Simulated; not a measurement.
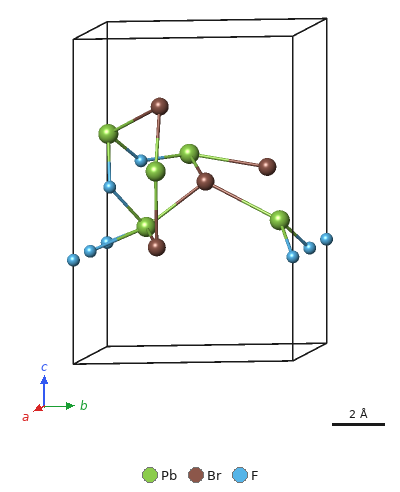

*The structure as given in the input (ball-and-stick view of the cell of the calculation, with the vacuum cut short, seen slightly off an axis).*

Run report: PbBrF, molecular dynamics (part 1 of 2)

System: PbBrF (slab, 12 atoms in the cell).
Method: DFT LDA, scalar-relativistic, plane waves, PAW, no spin polarisation.

The structure derives from an entry of the Crystallography Open Database. The input holds or restrains some coordinates. It belongs to a series of runs on one base structure; here: dynamics from the last frame of the run before.

Input file
```yaml
accuracy: low
crystal:
  lattice:
    - [5.911413, 0.0, 0.0]
    - [-2.955706, 8.145201, 0.0]
    - [0.0, 0.0, 18.095338]
  atoms:
    - { symbol: Pb, position: [0.70116013, 0.89433367, 0.12447454] }
    - { symbol: Pb, position: [0.36758114, 0.23516229, 0.101686] }
    - { symbol: Br, position: [0.93487598, 0.36975198, 0.0780939] }
    - { symbol: Br, position: [0.09131723, 0.74425812, 0.21842275] }
    - { symbol: F, position: [0.49999999, -1.0e-08, 0.0552629] }
    - { symbol: F, position: [0.0, 0.0, 0.0552629] }
    - { symbol: Pb, position: [0.30721418, 0.05248968, 0.30344861] }
    - { symbol: Pb, position: [0.96035483, 0.36854341, 0.2445265] }
    - { symbol: Br, position: [0.45181861, 0.51778106, 0.20181389] }
    - { symbol: Br, position: [0.7172365, 1.34968466, 0.37688138] }
    - { symbol: F, position: [0.11059348, 0.1715466, 0.23644937] }
    - { symbol: F, position: [0.52541321, 0.09275098, 0.19557036] }
basis:
  ecutwfc: 420.0
kpoints:
  mp_grid: { grid: [2, 2, 1] }
hamiltonian:
  xc: lda
scf:
  occupations: { method: fermi_dirac, width: 0.05 }
  lower_state_search: "off"
md:
  timestep: 2
  n_steps: 280
  ensemble: nve
  temperature: 2400.0
  initial_velocities: maxwell_boltzmann
  seed: 249129
  constraints: [{ sites: [1, 2, 4, 5] }]
```

Hardware: 2 threads of Arm Neoverse V1, 24 GiB of memory available, shared host.

Launch command:
```bash
dft run input.yaml --threads 2 --pin off --max-ram 5120MiB --backend cpu --events-out ev --progress --plain --runs-dir out
```

Output
```
Warning: md: disabling space-group detection — thermal motion breaks the input geometry's symmetry, so no spatial operation reduces the k-mesh or symmetrises the density; time reversal is kept, so that k and −k are solved as one point where they differ and the mesh holds both, and exact exchange and, on two spinor components, a DFT+U term hold to it where the run has them: on two components no moment then forms, and a state that bears one, which a typed moment (crystal.atoms[].spin; refused beside efield: under a hybrid functional) reaches, can lie lower, under hf by electronvolts; crystal.symmetry.detect: false (a key that needs symmetry detection or time reversal refuses this as the deck is read) with time_reversal: false beside it drops time reversal too
Engine: dft, aarch64-unknown-linux-gnu
Pseudopotentials: kind: paw
Pseudopotential: Pb, paw, valence charge 14, recommended cutoff 420 eV (normal), Pb.paw
Pseudopotential: Br, paw, valence charge 7, recommended cutoff 420 eV (normal), Br.paw
Pseudopotential: F, paw, valence charge 7, recommended cutoff 420 eV (normal), F.paw
Functional definition: SPW92
  exchange = slater_x
  correlation = pw_c
Crystal: 12 atoms, lattice volume = 871.284 Å³
Basis set: ecut = 420 eV, 17035 PW (Γ)
Bands: 68, of which v1, the nominal top of the filled ones, is band 56 counted from 1 (55 counted from 0)
Symmetry: 1 space group operations
k-points: 4
Non-local potential: Pb, projectors of the file, l = 0: 2, l = 1: 2, l = 2: 2, l = 3: 2
Non-local potential: Br, projectors of the file, l = 0: 2, l = 1: 2, l = 2: 2
Non-local potential: F, projectors of the file, l = 0: 2, l = 1: 2, l = 2: 1
PAW form: soft (Blöchl's): semilocal exchange-correlation on the pseudo side does not see the compensation charge
PAW frozen core: Pb, regenerated for the run's functional, and the local potential with it (the file was generated under x = pbe(κ = 0.804, μ = 0.2195149727645171), c = pbe(β = 0.06672455060314922))
PAW frozen core: Br, regenerated for the run's functional, and the local potential with it (the file was generated under x = pbe(κ = 0.804, μ = 0.2195149727645171), c = pbe(β = 0.06672455060314922))
PAW frozen core: F, regenerated for the run's functional, and the local potential with it (the file was generated under x = pbe(κ = 0.804, μ = 0.2195149727645171), c = pbe(β = 0.06672455060314922))
PAW one-centre angular grid: Pb, 590 points (default); XC on 64 Gauss nodes
PAW one-centre angular grid: Br, 110 points (default); XC on 64 Gauss nodes
PAW one-centre angular grid: F, 110 points (default); XC on 64 Gauss nodes
Initial density: superposition of atomic densities (neutral atoms: chi_scale 0, normalization atom), corrected by the library's trained network
Initial wavefunctions: pseudopotential atomic-orbital guess
Functional: x = slater, c = lda
SCF iter   1: F=—  HF=-60364.097001 eV  |F-HF|=—  |Δ(HF+E_count)|=         —  Δρ=6.66e-3  dr2=3.13e-1  ethr=1.77e-3  ⟨swp⟩=7.2  Hψ=1269  notcnv=0  defer=2
preconditioner: auto → Resta (q_TF=auto, 1.938 Å⁻¹)  ε∞=1.9  [insulator: Δε(μ)=2.393 eV  Ē_g=13.422 eV  σ=0.050 eV  W_gap=1.00  n_scr=110 (ndim 8)  ℏωp=13.1 eV  f_vac=0.621  D(μ)=0.00/eV (n_scr^D=0)  ε∞_Penn≈1.9  vacuum switching on, ρ_ref=1.3e-2 e/Å³]
SCF iter   2: F=—  HF=-60364.044959 eV  |F-HF|=—  |Δ(HF+E_count)|=   5.20e-2  Δρ=4.05e-3  dr2=9.74e-2  ethr=2.79e-4  ⟨swp⟩=2.8  Hψ=583  notcnv=0  defer=20
SCF iter   3: F=—  HF=-60364.022914 eV  |F-HF|=—  |Δ(HF+E_count)|=   2.20e-2  Δρ=9.47e-4  dr2=5.97e-3  ethr=8.69e-5  ⟨swp⟩=2.2  Hψ=505  notcnv=0  defer=20
SCF iter   4: F=—  HF=-60364.022252 eV  |F-HF|=—  |Δ(HF+E_count)|=   6.62e-4  Δρ=2.89e-4  dr2=6.11e-4  ethr=5.33e-6  ⟨swp⟩=2.5  Hψ=476  notcnv=0  defer=20
SCF iter   5: F=—  HF=-60364.022302 eV  |F-HF|=—  |Δ(HF+E_count)|=   5.00e-5  Δρ=9.86e-5  dr2=8.83e-5  ethr=5.46e-7  ⟨swp⟩=2.2  Hψ=387  notcnv=0  defer=20
SCF iter   6: F=—  HF=-60364.022303 eV  |F-HF|=—  |Δ(HF+E_count)|=   6.85e-7  Δρ=3.62e-5  dr2=9.10e-6  ethr=7.88e-8  ⟨swp⟩=2.0  Hψ=476  notcnv=0  defer=20
SCF iter   7: F=—  HF=-60364.022026 eV  |F-HF|=—  |Δ(HF+E_count)|=   2.77e-4  Δρ=1.22e-5  dr2=1.05e-6  ethr=8.13e-9  ⟨swp⟩=2.8  Hψ=492  notcnv=0  defer=20
SCF iter   8: F=—  HF=-60364.022026 eV  |F-HF|=—  |Δ(HF+E_count)|=   1.14e-7  Δρ=3.89e-6  dr2=1.19e-7  ethr=9.36e-10  ⟨swp⟩=2.5  Hψ=479  notcnv=0  defer=20
SCF iter   9: F=—  HF=-60364.022027 eV  |F-HF|=—  |Δ(HF+E_count)|=   5.24e-8  Δρ=1.25e-6  dr2=1.58e-8  ethr=1.06e-10  ⟨swp⟩=2.0  Hψ=364  notcnv=0  defer=20
SCF iter  10: F=-60364.022027 eV  HF=-60364.022027 eV  |F-HF|=2.91e-11  |Δ(HF+E_count)|=   3.06e-9  Δρ=4.35e-7  dr2=1.30e-9  ethr=1.07e-11  ⟨swp⟩=5.0  Hψ=992  notcnv=0
SCF 1 converged in 10 iterations: F = -60364.022027 eV  dr2 = 1.30e-9
  greatest PAW one-centre occupation: 0.984 electrons in one spin orbital (limit 2), on the Pb atom at site 7 (counted from 0), in its partial waves of l = 2
md step     0: t =     0.00 fs  T =  2400.0 K  F+E_penalty+E_count = -60364.02202655 eV  E_kin = 2.481792 eV  conserved = -60361.54023457 eV  (10 SCF iters)
Initial density: handed on by an earlier stage of this run
Initial wavefunctions: those handed on with the density
iter 1 solved again at ethr=4.29e-6 eV; its pass at ethr=3.10e-3 eV (dr2=4.81e-3 eV) is discarded
SCF iter   1: F=—  HF=-60363.972639 eV  |F-HF|=—  |Δ(HF+E_count)|=         —  Δρ=8.54e-4  dr2=6.16e-3  ethr=4.29e-6  ⟨swp⟩=3.0  Hψ=1631  notcnv=0
preconditioner: auto → Resta (q_TF=auto, 1.938 Å⁻¹)  ε∞=2.0  [insulator: Δε(μ)=2.303 eV  Ē_g=13.268 eV  σ=0.050 eV  W_gap=1.00  n_scr=110 (ndim 8)  ℏωp=13.0 eV  f_vac=0.620  D(μ)=0.00/eV (n_scr^D=0)  ε∞_Penn≈2.0  vacuum switching on, ρ_ref=1.3e-2 e/Å³]
SCF iter   2: F=—  HF=-60363.970679 eV  |F-HF|=—  |Δ(HF+E_count)|=   1.96e-3  Δρ=4.06e-4  dr2=9.37e-4  ethr=4.29e-6  ⟨swp⟩=2.0  Hψ=384  notcnv=0
SCF iter   3: F=—  HF=-60363.970450 eV  |F-HF|=—  |Δ(HF+E_count)|=   2.29e-4  Δρ=1.60e-4  dr2=2.41e-4  ethr=8.37e-7  ⟨swp⟩=2.0  Hψ=494  notcnv=0
SCF iter   4: F=—  HF=-60363.970398 eV  |F-HF|=—  |Δ(HF+E_count)|=   5.22e-5  Δρ=6.41e-5  dr2=2.34e-5  ethr=2.15e-7  ⟨swp⟩=2.0  Hψ=488  notcnv=0
SCF iter   5: F=—  HF=-60363.970397 eV  |F-HF|=—  |Δ(HF+E_count)|=   1.28e-6  Δρ=2.38e-5  dr2=3.66e-6  ethr=2.09e-8  ⟨swp⟩=2.0  Hψ=477  notcnv=0
SCF iter   6: F=—  HF=-60363.970100 eV  |F-HF|=—  |Δ(HF+E_count)|=   2.97e-4  Δρ=5.32e-6  dr2=2.29e-7  ethr=3.26e-9  ⟨swp⟩=2.0  Hψ=488  notcnv=0
SCF iter   7: F=—  HF=-60363.970100 eV  |F-HF|=—  |Δ(HF+E_count)|=   2.20e-8  Δρ=2.13e-6  dr2=2.97e-8  ethr=2.05e-10  ⟨swp⟩=2.0  Hψ=377  notcnv=0
SCF iter   8: F=-60363.970100 eV  HF=-60363.970100 eV  |F-HF|=2.62e-10  |Δ(HF+E_count)|=   5.51e-9  Δρ=6.63e-7  dr2=2.23e-9  ethr=1.07e-11  ⟨swp⟩=5.0  Hψ=991  notcnv=0
SCF 2 converged in 8 iterations: F = -60363.970100 eV  dr2 = 2.23e-9
md step     1: t =     2.00 fs  T =  2349.8 K  F+E_penalty+E_count = -60363.97010000 eV  E_kin = 2.429926 eV  conserved = -60361.54017417 eV  (8 SCF iters)
[... from here on the SCF iterations and repeated set-up lines of each step are left out, up to the last step ...]
md step     2: t =     4.00 fs  T =  2300.5 K  F+E_penalty+E_count = -60363.91901469 eV  E_kin = 2.378869 eV  conserved = -60361.54014555 eV  (8 SCF iters)
md step     3: t =     6.00 fs  T =  2252.3 K  F+E_penalty+E_count = -60363.86924222 eV  E_kin = 2.329074 eV  conserved = -60361.54016869 eV  (8 SCF iters)
md step     4: t =     8.00 fs  T =  2205.3 K  F+E_penalty+E_count = -60363.82067478 eV  E_kin = 2.280479 eV  conserved = -60361.54019557 eV  (8 SCF iters)
md step     5: t =    10.00 fs  T =  2159.2 K  F+E_penalty+E_count = -60363.77297440 eV  E_kin = 2.232757 eV  conserved = -60361.54021730 eV  (4 SCF iters)
md step     6: t =    12.00 fs  T =  2113.6 K  F+E_penalty+E_count = -60363.72588974 eV  E_kin = 2.185672 eV  conserved = -60361.54021764 eV  (3 SCF iters)
md step     7: t =    14.00 fs  T =  2068.8 K  F+E_penalty+E_count = -60363.67949731 eV  E_kin = 2.139313 eV  conserved = -60361.54018448 eV  (3 SCF iters)
md step     8: t =    16.00 fs  T =  2025.3 K  F+E_penalty+E_count = -60363.63439010 eV  E_kin = 2.094278 eV  conserved = -60361.54011249 eV  (4 SCF iters)
md step     9: t =    18.00 fs  T =  1984.1 K  F+E_penalty+E_count = -60363.59175429 eV  E_kin = 2.051741 eV  conserved = -60361.54001357 eV  (3 SCF iters)
md step    10: t =    20.00 fs  T =  1947.0 K  F+E_penalty+E_count = -60363.55322850 eV  E_kin = 2.013331 eV  conserved = -60361.53989707 eV  (7 SCF iters)
md step    11: t =    22.00 fs  T =  1915.6 K  F+E_penalty+E_count = -60363.52068292 eV  E_kin = 1.980897 eV  conserved = -60361.53978594 eV  (4 SCF iters)
md step    12: t =    24.00 fs  T =  1891.7 K  F+E_penalty+E_count = -60363.49586937 eV  E_kin = 1.956160 eV  conserved = -60361.53970966 eV  (4 SCF iters)
md step    13: t =    26.00 fs  T =  1876.3 K  F+E_penalty+E_count = -60363.47998501 eV  E_kin = 1.940294 eV  conserved = -60361.53969090 eV  (4 SCF iters)
md step    14: t =    28.00 fs  T =  1869.9 K  F+E_penalty+E_count = -60363.47333143 eV  E_kin = 1.933593 eV  conserved = -60361.53973889 eV  (3 SCF iters)
md step    15: t =    30.00 fs  T =  1871.5 K  F+E_penalty+E_count = -60363.47516620 eV  E_kin = 1.935319 eV  conserved = -60361.53984753 eV  (3 SCF iters)
md step    16: t =    32.00 fs  T =  1879.7 K  F+E_penalty+E_count = -60363.48379472 eV  E_kin = 1.943797 eV  conserved = -60361.53999818 eV  (3 SCF iters)
md step    17: t =    34.00 fs  T =  1892.2 K  F+E_penalty+E_count = -60363.49685594 eV  E_kin = 1.956690 eV  conserved = -60361.54016590 eV  (2 SCF iters)
md step    18: t =    36.00 fs  T =  1906.4 K  F+E_penalty+E_count = -60363.51170678 eV  E_kin = 1.971380 eV  conserved = -60361.54032662 eV  (4 SCF iters)
md step    19: t =    38.00 fs  T =  1919.9 K  F+E_penalty+E_count = -60363.52579205 eV  E_kin = 1.985330 eV  conserved = -60361.54046211 eV  (3 SCF iters)
md step    20: t =    40.00 fs  T =  1930.6 K  F+E_penalty+E_count = -60363.53692350 eV  E_kin = 1.996361 eV  conserved = -60361.54056236 eV  (8 SCF iters)
md step    21: t =    42.00 fs  T =  1936.8 K  F+E_penalty+E_count = -60363.54343898 eV  E_kin = 2.002810 eV  conserved = -60361.54062943 eV  (4 SCF iters)
md step    22: t =    44.00 fs  T =  1937.6 K  F+E_penalty+E_count = -60363.54424690 eV  E_kin = 2.003587 eV  conserved = -60361.54065941 eV  (4 SCF iters)
md step    23: t =    46.00 fs  T =  1932.4 K  F+E_penalty+E_count = -60363.53885717 eV  E_kin = 1.998207 eV  conserved = -60361.54065011 eV  (3 SCF iters)
md step    24: t =    48.00 fs  T =  1921.3 K  F+E_penalty+E_count = -60363.52736137 eV  E_kin = 1.986748 eV  conserved = -60361.54061309 eV  (3 SCF iters)
md step    25: t =    50.00 fs  T =  1904.9 K  F+E_penalty+E_count = -60363.51039411 eV  E_kin = 1.969856 eV  conserved = -60361.54053848 eV  (4 SCF iters)
md step    26: t =    52.00 fs  T =  1884.6 K  F+E_penalty+E_count = -60363.48920209 eV  E_kin = 1.948776 eV  conserved = -60361.54042654 eV  (3 SCF iters)
md step    27: t =    54.00 fs  T =  1861.9 K  F+E_penalty+E_count = -60363.46561983 eV  E_kin = 1.925338 eV  conserved = -60361.54028177 eV  (4 SCF iters)
md step    28: t =    56.00 fs  T =  1839.2 K  F+E_penalty+E_count = -60363.44197338 eV  E_kin = 1.901856 eV  conserved = -60361.54011759 eV  (3 SCF iters)
md step    29: t =    58.00 fs  T =  1818.9 K  F+E_penalty+E_count = -60363.42085903 eV  E_kin = 1.880903 eV  conserved = -60361.53995581 eV  (3 SCF iters)
md step    30: t =    60.00 fs  T =  1803.5 K  F+E_penalty+E_count = -60363.40479526 eV  E_kin = 1.864970 eV  conserved = -60361.53982480 eV  (8 SCF iters)
md step    31: t =    62.00 fs  T =  1794.9 K  F+E_penalty+E_count = -60363.39579675 eV  E_kin = 1.856047 eV  conserved = -60361.53975014 eV  (4 SCF iters)
md step    32: t =    64.00 fs  T =  1794.1 K  F+E_penalty+E_count = -60363.39498088 eV  E_kin = 1.855232 eV  conserved = -60361.53974904 eV  (4 SCF iters)
md step    33: t =    66.00 fs  T =  1801.1 K  F+E_penalty+E_count = -60363.40232235 eV  E_kin = 1.862501 eV  conserved = -60361.53982099 eV  (3 SCF iters)
md step    34: t =    68.00 fs  T =  1814.9 K  F+E_penalty+E_count = -60363.41666131 eV  E_kin = 1.876712 eV  conserved = -60361.53994896 eV  (3 SCF iters)
md step    35: t =    70.00 fs  T =  1833.4 K  F+E_penalty+E_count = -60363.43595597 eV  E_kin = 1.895851 eV  conserved = -60361.54010453 eV  (3 SCF iters)
md step    36: t =    72.00 fs  T =  1854.3 K  F+E_penalty+E_count = -60363.45770468 eV  E_kin = 1.917447 eV  conserved = -60361.54025745 eV  (4 SCF iters)
md step    37: t =    74.00 fs  T =  1875.1 K  F+E_penalty+E_count = -60363.47941077 eV  E_kin = 1.939028 eV  conserved = -60361.54038254 eV  (4 SCF iters)
md step    38: t =    76.00 fs  T =  1894.0 K  F+E_penalty+E_count = -60363.49897214 eV  E_kin = 1.958505 eV  conserved = -60361.54046753 eV  (3 SCF iters)
md step    39: t =    78.00 fs  T =  1909.3 K  F+E_penalty+E_count = -60363.51490646 eV  E_kin = 1.974402 eV  conserved = -60361.54050486 eV  (4 SCF iters)
md step    40: t =    80.00 fs  T =  1920.5 K  F+E_penalty+E_count = -60363.52643426 eV  E_kin = 1.985933 eV  conserved = -60361.54050135 eV  (8 SCF iters)
md step    41: t =    82.00 fs  T =  1927.3 K  F+E_penalty+E_count = -60363.53341637 eV  E_kin = 1.992949 eV  conserved = -60361.54046725 eV  (4 SCF iters)
md step    42: t =    84.00 fs  T =  1930.0 K  F+E_penalty+E_count = -60363.53621249 eV  E_kin = 1.995799 eV  conserved = -60361.54041340 eV  (4 SCF iters)
md step    43: t =    86.00 fs  T =  1929.4 K  F+E_penalty+E_count = -60363.53550283 eV  E_kin = 1.995151 eV  conserved = -60361.54035225 eV  (4 SCF iters)
md step    44: t =    88.00 fs  T =  1926.2 K  F+E_penalty+E_count = -60363.53211331 eV  E_kin = 1.991819 eV  conserved = -60361.54029407 eV  (3 SCF iters)
md step    45: t =    90.00 fs  T =  1921.1 K  F+E_penalty+E_count = -60363.52686728 eV  E_kin = 1.986622 eV  conserved = -60361.54024513 eV  (4 SCF iters)
md step    46: t =    92.00 fs  T =  1915.0 K  F+E_penalty+E_count = -60363.52046933 eV  E_kin = 1.980259 eV  conserved = -60361.54021003 eV  (4 SCF iters)
md step    47: t =    94.00 fs  T =  1908.2 K  F+E_penalty+E_count = -60363.51342679 eV  E_kin = 1.973234 eV  conserved = -60361.54019287 eV  (3 SCF iters)
md step    48: t =    96.00 fs  T =  1901.0 K  F+E_penalty+E_count = -60363.50600660 eV  E_kin = 1.965813 eV  conserved = -60361.54019353 eV  (4 SCF iters)
md step    49: t =    98.00 fs  T =  1893.5 K  F+E_penalty+E_count = -60363.49822277 eV  E_kin = 1.958013 eV  conserved = -60361.54021025 eV  (3 SCF iters)
md step    50: t =   100.00 fs  T =  1885.4 K  F+E_penalty+E_count = -60363.48984651 eV  E_kin = 1.949605 eV  conserved = -60361.54024153 eV  (8 SCF iters)
md step    51: t =   102.00 fs  T =  1876.2 K  F+E_penalty+E_count = -60363.48043886 eV  E_kin = 1.940154 eV  conserved = -60361.54028440 eV  (4 SCF iters)
md step    52: t =   104.00 fs  T =  1865.5 K  F+E_penalty+E_count = -60363.46940108 eV  E_kin = 1.929067 eV  conserved = -60361.54033418 eV  (4 SCF iters)
md step    53: t =   106.00 fs  T =  1852.5 K  F+E_penalty+E_count = -60363.45604105 eV  E_kin = 1.915655 eV  conserved = -60361.54038564 eV  (4 SCF iters)
md step    54: t =   108.00 fs  T =  1836.6 K  F+E_penalty+E_count = -60363.43965682 eV  E_kin = 1.899224 eV  conserved = -60361.54043265 eV  (4 SCF iters)
md step    55: t =   110.00 fs  T =  1817.2 K  F+E_penalty+E_count = -60363.41963867 eV  E_kin = 1.879171 eV  conserved = -60361.54046717 eV  (3 SCF iters)
md step    56: t =   112.00 fs  T =  1794.0 K  F+E_penalty+E_count = -60363.39559123 eV  E_kin = 1.855112 eV  conserved = -60361.54047955 eV  (4 SCF iters)
md step    57: t =   114.00 fs  T =  1766.8 K  F+E_penalty+E_count = -60363.36747079 eV  E_kin = 1.827009 eV  conserved = -60361.54046167 eV  (3 SCF iters)
```

The LDA dynamics run behind this (12 atoms in its input) took 19 min of wall time on 2 threads of Arm Neoverse V1. The machine was shared with other jobs. The program was a development build.
